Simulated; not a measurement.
# Surface bands of Sr(111)

A film of Sr (space group Fm3̄m) with (111) faces, 6 atomic planes thick (a = 4.303 Å in the plane). The left map weighs each state by its share in the outer layers of one face and the vacuum above them, the right one by its share in a slice in the middle. Computed with PBE (a plane-wave cutoff of 420 eV and 12 × 12 × 1 k-points). Zero is the Fermi level.

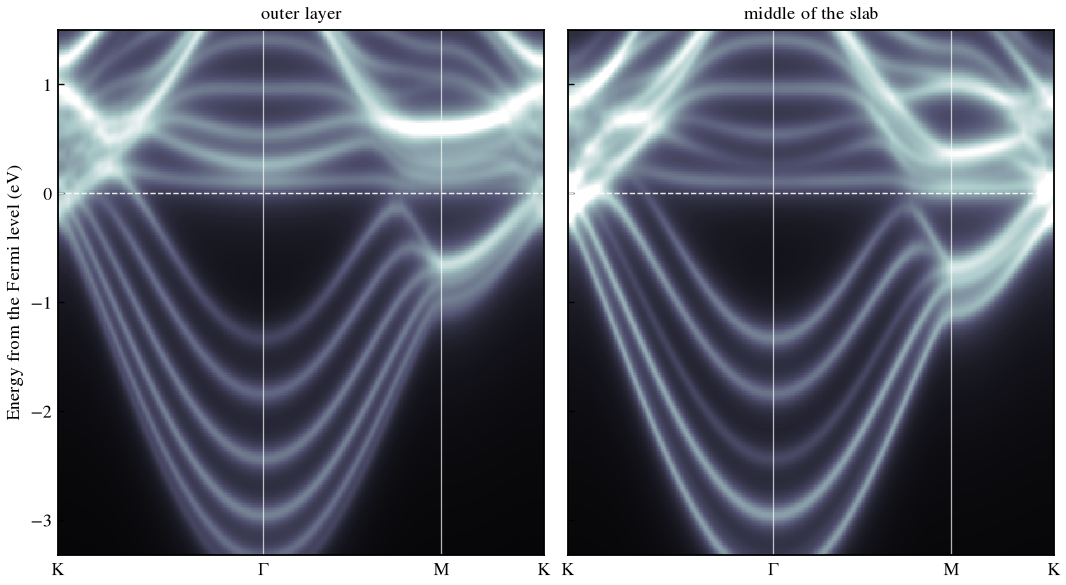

Some levels have almost nothing in the middle of the slab. At the labelled points these stand out:

| point | energy (eV) | weight in the two outer regions (%) | weight in the middle region (%) |
| --- | --- | --- | --- |
| M | 0.60 | 97 | 0 |
| K | 1.19 | 79 | 3 |
| K | 1.23 | 74 | 5 |

That is how surface states and resonances show up in a slab. For comparison, half of all levels shown have more than 37 % of their weight in the outer regions and more than 15 % in the middle one. In a film of 6 planes other surface states can reach the middle too and so miss this list.

For this picture levels are drawn 180 meV wide (full width at half height), and joined by number between the computed points, so a crossing can look like a narrow gap; bright means much weight. Each panel has its own colour scale. Spin–orbit coupling is left out.

Measured cost: 45 s on 2 threads of Arm Neoverse V2, shared host (SCF, states at listed k-points, fields at the nuclei and DOS, PBE, Sr, 6 atoms, k-mesh 12×12×1, cutoff 420 eV).
